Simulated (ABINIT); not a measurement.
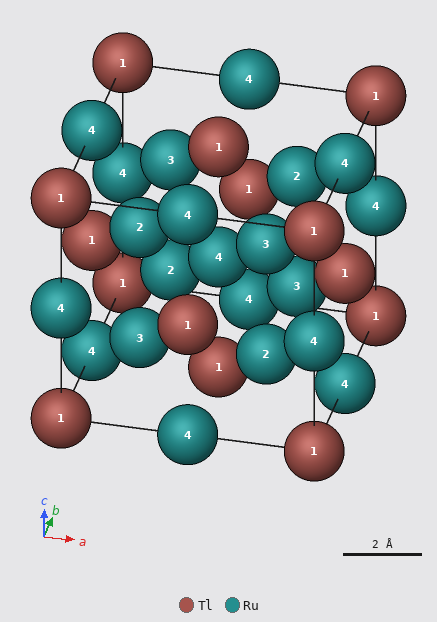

*The structure (spheres-only view of the cell 4 times as large as that of the calculation, set on its symmetry axes, seen at an oblique angle; atoms are numbered from 1 in the order of the input). An atom can appear more than once, as a periodic image.*

Optical-spectrum calculation, with input and output: TlRu₃ (part 1 of 2)

System: TlRu₃ (Fm-3m, 4 atoms in the cell).
Method: Kohn-Sham DFT of a periodic cell, LDA-PZ, HGH LDA, no spin polarisation (ABINIT 10.8.3).

The structure was made by swapping elements on the sites of another compound; it need not be a known phase.

The input
```
ndtset 3

pp_dirpath "./"
pseudos "Tl.hgh, Ru.hgh"

structure "poscar:POSCAR"
natom 4

ecut 19.8

ngkpt 8 8 8
nshiftk 4
shiftk
     0.5000000000     0.5000000000     0.5000000000
     0.5000000000     0.0000000000     0.0000000000
     0.0000000000     0.5000000000     0.0000000000
     0.0000000000     0.0000000000     0.5000000000
istwfk *1

ixc 2

occopt 6
tsmear 0.00734986

nstep 80

iomode 3
prteig 0
prtebands 0

nband1 18
tolvrs1 1.0e-12
prtden1 1
prtwf1 0
kptopt1 1

iscf2 -3
getden2 1
nband2 26
nbdbuf2 4
tolwfr2 1.0e-12
nstep2 120
prtden2 0
kptopt2 1

optdriver3 8
wfk_task3 "wfk_optics_fullbz"
getwfk3 2
nband3 22
kptopt3 1
prtevk3 1
inclvkb3 2
```

File POSCAR
```
TlRu3
1.0
    0.0000000000      3.3631805600      3.3631805600
    3.3631805600      0.0000000000      3.3631805600
    3.3631805600      3.3631805600      0.0000000000
Tl Ru
1 3
Direct
    0.0000000000      0.0000000000      0.0000000000  Tl
    0.7500000000      0.7500000000      0.7500000000  Ru
    0.2500000000      0.2500000000      0.2500000000  Ru
    0.5000000000      0.5000000000      0.5000000000  Ru
```

File optic.abi
```
&FILES
 ddkfile_1 = 'runo_DS3_1_EVK.nc',
 ddkfile_2 = 'runo_DS3_2_EVK.nc',
 ddkfile_3 = 'runo_DS3_3_EVK.nc',
 wfkfile = 'runo_DS3_WFK.nc'
/
&PARAMETERS
 broadening = 0.005512,
 domega = 0.002,
 maxomega = 0.8,
 scissor = 0.000000,
 tolerance = 0.002
/
&COMPUTATIONS
 num_lin_comp = 1,
 lin_comp = 11,
 num_nonlin_comp = 0
/
```

Run on 1 thread of Intel Xeon (Sapphire Rapids), 192 GiB of memory available, shared host.

Launched with:
```bash
abinit run.abi > log 2>&1
optic optic.abi > optic.log 2>&1
```

Log
```
.Version 10.8.3 of ABINIT
 DATASET    1 : space group Fm -3 m (#225); Bravais cF (face-center cubic)
================================================================================
 Values of the parameters that define the memory need for DATASET  1.
     intxc =       0    ionmov =       0      iscf =       7    lmnmax =       6
     lnmax =       6     mgfft =      40  mpssoang =       3    mqgrid =    3001
     natom =       4  nloc_mem =       1    nspden =       1   nspinor =       1
    nsppol =       1      nsym =      48    n1xccc =       0    ntypat =       2
    occopt =       6   xclevel =       1
       mpw =        2176          nfft =       64000          nkpt =          60
================================================================================
================================================================================

 DATASET    2 : space group Fm -3 m (#225); Bravais cF (face-center cubic)
================================================================================
 Values of the parameters that define the memory need for DATASET  2.
     intxc =       0    ionmov =       0      iscf =      -3    lmnmax =       6
     lnmax =       6     mgfft =      40  mpssoang =       3    mqgrid =    3001
     natom =       4  nloc_mem =       1    nspden =       1   nspinor =       1
    nsppol =       1      nsym =      48    n1xccc =       0    ntypat =       2
    occopt =       6   xclevel =       1
       mpw =        2176          nfft =       64000          nkpt =          60
================================================================================
================================================================================

 DATASET    3 : space group Fm -3 m (#225); Bravais cF (face-center cubic)
================================================================================
 Values of the parameters that define the memory need for DATASET  3.
     intxc =       0    ionmov =       0      iscf =       7    lmnmax =       6
     lnmax =       6     mgfft =      40  mpssoang =       3    mqgrid =    3001
     natom =       4  nloc_mem =       1    nspden =       1   nspinor =       1
    nsppol =       1      nsym =      48    n1xccc =       0    ntypat =       2
    occopt =       6   xclevel =       1
       mpw =        2176          nfft =       64000          nkpt =          60
================================================================================
================================================================================

--------------------------------------------------------------------------------
------------- Echo of variables that govern the present computation ------------
--------------------------------------------------------------------------------
 -outvars: echo values of preprocessed input variables --------
            acell      1.0000000000E+00  1.0000000000E+00  1.0000000000E+00 Bohr
              amu      2.04383300E+02  1.01070000E+02
             ecut      1.98000000E+01 Hartree
           getden1          0
           getden2          1
           getden3          0
           getwfk1          0
           getwfk2          0
           getwfk3          2
             iscf1          7
             iscf2         -3
             iscf3          7
              ixc           2
           jdtset        1    2    3
                       outvar_i_n : Printing only first  50 k-points.
         kptrlatt        8   -8    8     -8    8    8     -8   -8    8
          kptrlen      1.01687843E+02
            natom           4
            nband1         18
            nband2         26
            nband3         22
           nbdbuf1          0
           nbdbuf2          4
           nbdbuf3          0
           ndtset           3
            ngfft          40      40      40
             nkpt          60
            nstep1         80
            nstep2        120
            nstep3         80
             nsym          48
           ntypat           2
                       prtocc : prtvol=0, do not print more k-points.
                       prtocc : prtvol=0, do not print more k-points.
                       prtocc : prtvol=0, do not print more k-points.
           occopt           6
        optdriver1          0
        optdriver2          0
        optdriver3          8
           prtden1          1
           prtden2          0
           prtden3          1
        prtebands           0
           prteig           0
           prtevk1          0
           prtevk2          0
           prtevk3          1
            prtwf1          0
            prtwf2          1
            prtwf3          1
            rprim      0.0000000000E+00  6.3554901704E+00  6.3554901704E+00
                       6.3554901704E+00  0.0000000000E+00  6.3554901704E+00
                       6.3554901704E+00  6.3554901704E+00  0.0000000000E+00
           shiftk      5.00000000E-01  5.00000000E-01  5.00000000E-01
          spgroup         225
           tolvrs1     1.00000000E-12
           tolvrs2     0.00000000E+00
           tolvrs3     0.00000000E+00
           tolwfr1     0.00000000E+00
           tolwfr2     1.00000000E-12
           tolwfr3     0.00000000E+00
           tsmear      7.34986000E-03 Hartree
            typat      1  2  2  2
         wfk_task1          0
         wfk_task2          0
         wfk_task3          7
                       outvars : Printing only first  50 k-points.
           xangst      0.0000000000E+00  0.0000000000E+00  0.0000000000E+00
                       5.0447708400E+00  5.0447708400E+00  5.0447708400E+00
                       1.6815902800E+00  1.6815902800E+00  1.6815902800E+00
                       3.3631805600E+00  3.3631805600E+00  3.3631805600E+00
            xcart      0.0000000000E+00  0.0000000000E+00  0.0000000000E+00
                       9.5332352556E+00  9.5332352556E+00  9.5332352556E+00
                       3.1777450852E+00  3.1777450852E+00  3.1777450852E+00
                       6.3554901704E+00  6.3554901704E+00  6.3554901704E+00
             xred      0.0000000000E+00  0.0000000000E+00  0.0000000000E+00
                       7.5000000000E-01  7.5000000000E-01  7.5000000000E-01
                       2.5000000000E-01  2.5000000000E-01  2.5000000000E-01
                       5.0000000000E-01  5.0000000000E-01  5.0000000000E-01
            znucl       81.00000   44.00000

================================================================================

 chkinp: Checking input parameters for consistency, jdtset=   1.

 chkinp: Checking input parameters for consistency, jdtset=   2.

 chkinp: Checking input parameters for consistency, jdtset=   3.

================================================================================
== DATASET  1 ==================================================================

--- !DatasetInfo
iteration_state: {dtset: 1, }
dimensions: {natom: 4, nkpt: 60, mband: 18, nsppol: 1, nspinor: 1, nspden: 1, mpw: 2176, }
cutoff_energies: {ecut:  19.8, pawecutdg:  -1.0, }
electrons: {nelect:   2.70000000E+01, charge:   0.00000000E+00, occopt:   6.00000000E+00, tsmear:   7.34986000E-03, }
meta: {optdriver: 0, ionmov: 0, optcell: 0, iscf: 7, paral_kgb: 0, }
...

 Exchange-correlation functional for the present dataset will be:
  LDA: Perdew-Zunger-Ceperley-Alder - ixc=2
  J.P.Perdew and A.Zunger, PRB 23, 5048 (1981)

 Real(R)+Recip(G) space primitive vectors, cartesian coordinates (Bohr,Bohr^-1):
 R(1)=  0.0000000  6.3554902  6.3554902  G(1)= -0.0786721  0.0786721  0.0786721
 R(2)=  6.3554902  0.0000000  6.3554902  G(2)=  0.0786721 -0.0786721  0.0786721
 R(3)=  6.3554902  6.3554902  0.0000000  G(3)=  0.0786721  0.0786721 -0.0786721
 Unit cell volume ucvol=  5.1342516E+02 bohr^3
 Angles (23,13,12)=  6.00000000E+01  6.00000000E+01  6.00000000E+01 degrees

 getcut: wavevector=  0.0000  0.0000  0.0000  ngfft=  40  40  40
         ecut(hartree)=     19.800   => boxcut(ratio)=   2.22177

 getcut : COMMENT -
  Note that boxcut > 2.2 ; recall that boxcut=Gcut(box)/Gcut(sphere) = 2
  is sufficient for exact treatment of convolution.
  Such a large boxcut is a waste : you could raise ecut
  e.g. ecut=   24.434398 Hartrees makes boxcut=2

--- Pseudopotential description ------------------------------------------------
- pspini: atom type   1  psp file is ./Tl.hgh
  81.00000   3.00000     10605                znucl, zion, pspdat
    3    1    2    0      2001   0.00000      pspcod,pspxc,lmax,lloc,mmax,r2well

 pspatm : COMMENT -
  the projectors are not normalized,
  so that the KB energies are not consistent with
  definition in PRB44, 8503 (1991).
  However, this does not influence the results obtained hereafter.

- pspini: atom type   2  psp file is ./Ru.hgh
  44.00000   8.00000     10605                znucl, zion, pspdat
    3    1    2    0      2001   0.00000      pspcod,pspxc,lmax,lloc,mmax,r2well

 pspatm : COMMENT -
  the projectors are not normalized,
  so that the KB energies are not consistent with
  definition in PRB44, 8503 (1991).
  However, this does not influence the results obtained hereafter.

   4.78080945E+03                                ecore*ucvol(ha*bohr**3)
--------------------------------------------------------------------------------

================================================================================

--- !BeginCycle
iteration_state: {dtset: 1, }
solver: {iscf: 7, nstep: 80, nline: 4, wfoptalg: 0, }
tolerances: {tolvrs: 1.00E-12, }
...

     iter   Etot(hartree)      deltaE(h)  residm     vres2
 ETOT  1  -49.442032069033    -4.944E+01 2.484E-01 3.782E+03
 ETOT  2  -49.699656934708    -2.576E-01 4.258E-02 4.186E+03
 ETOT  3  -47.417084923618     2.283E+00 7.622E-02 1.238E+04
 ETOT  4  -51.178854080216    -3.762E+00 3.141E-02 2.960E+01
 ETOT  5  -51.196349729917    -1.750E-02 2.676E-02 1.256E+00
 ETOT  6  -51.197676548205    -1.327E-03 9.553E-03 4.335E-01
 ETOT  7  -51.198095242833    -4.187E-04 2.261E-03 1.803E-02
 ETOT  8  -51.198198184310    -1.029E-04 1.277E-03 1.819E-02
 ETOT  9  -51.198246744004    -4.856E-05 8.473E-04 2.749E-03
 ETOT 10  -51.198268643687    -2.190E-05 4.663E-04 3.837E-04
 ETOT 11  -51.198279834748    -1.119E-05 4.854E-04 2.217E-05
 ETOT 12  -51.198285772683    -5.938E-06 1.832E-04 5.368E-05
 ETOT 13  -51.198289036802    -3.264E-06 2.764E-04 2.192E-04
 ETOT 14  -51.198290921092    -1.884E-06 1.168E-04 1.395E-04
 ETOT 15  -51.198291958075    -1.037E-06 2.017E-04 2.179E-04
 ETOT 16  -51.198292574550    -6.165E-07 9.497E-05 1.966E-04
 ETOT 17  -51.198292947762    -3.732E-07 1.523E-04 1.288E-04
 ETOT 18  -51.198293154773    -2.070E-07 6.887E-05 1.190E-04
 ETOT 19  -51.198293273809    -1.190E-07 9.619E-05 1.130E-04
 ETOT 20  -51.198293357267    -8.346E-08 4.605E-05 7.162E-05
 ETOT 21  -51.198293403050    -4.578E-08 9.924E-05 3.981E-05
 ETOT 22  -51.198293428322    -2.527E-08 4.413E-05 2.962E-05
 ETOT 23  -51.198293448563    -2.024E-08 9.928E-05 8.011E-06
 ETOT 24  -51.198293456731    -8.169E-09 4.916E-05 5.236E-06
 ETOT 25  -51.198293462725    -5.994E-09 9.637E-05 2.147E-08
 ETOT 26  -51.198293464970    -2.245E-09 7.495E-05 1.486E-08
 ETOT 27  -51.198293466188    -1.218E-09 1.188E-04 1.899E-09
 ETOT 28  -51.198293466823    -6.349E-10 1.106E-04 1.611E-10
 ETOT 29  -51.198293467138    -3.150E-10 1.722E-04 1.728E-11
 ETOT 30  -51.198293467276    -1.379E-10 1.553E-04 1.396E-10
 ETOT 31  -51.198293467322    -4.643E-11 2.353E-04 3.771E-11
 ETOT 32  -51.198293467321     1.258E-12 2.034E-04 4.258E-11
 ETOT 33  -51.198293467299     2.237E-11 2.965E-04 1.367E-11
 ETOT 34  -51.198293467266     3.250E-11 2.430E-04 1.578E-11
 ETOT 35  -51.198293467234     3.187E-11 3.374E-04 6.516E-12
 ETOT 36  -51.198293467204     3.064E-11 2.603E-04 1.026E-11
 ETOT 37  -51.198293467176     2.725E-11 3.420E-04 9.168E-12
 ETOT 38  -51.198293467153     2.300E-11 2.483E-04 2.610E-11
 ETOT 39  -51.198293467134     1.972E-11 3.087E-04 2.942E-11
 ETOT 40  -51.198293467116     1.720E-11 2.119E-04 1.835E-11
 ETOT 41  -51.198293467103     1.331E-11 2.511E-04 1.591E-11
 ETOT 42  -51.198293467091     1.167E-11 1.644E-04 1.690E-11
 ETOT 43  -51.198293467082     9.038E-12 1.878E-04 1.786E-11
 ETOT 44  -51.198293467075     7.617E-12 1.184E-04 5.856E-12
 ETOT 45  -51.198293467069     6.239E-12 1.319E-04 6.487E-12
 ETOT 46  -51.198293467063     5.237E-12 8.086E-05 6.777E-12
 ETOT 47  -51.198293467059     4.796E-12 8.866E-05 2.109E-11
 ETOT 48  -51.198293467055     3.020E-12 5.327E-05 2.005E-11
 ETOT 49  -51.198293467052     3.126E-12 5.787E-05 2.579E-11
 ETOT 50  -51.198293467051     1.748E-12 3.429E-05 2.343E-11
 ETOT 51  -51.198293467049     1.691E-12 3.706E-05 4.244E-13

 At SCF step   51       vres2   =  4.24E-13 < tolvrs=  1.00E-12 =>converged.
```

Cost: the ABINIT run behind this (4 atoms in its input) took 9.1 min of wall time on one thread of Intel Xeon Platinum 8488C (Sapphire Rapids). The machine was shared with other jobs.
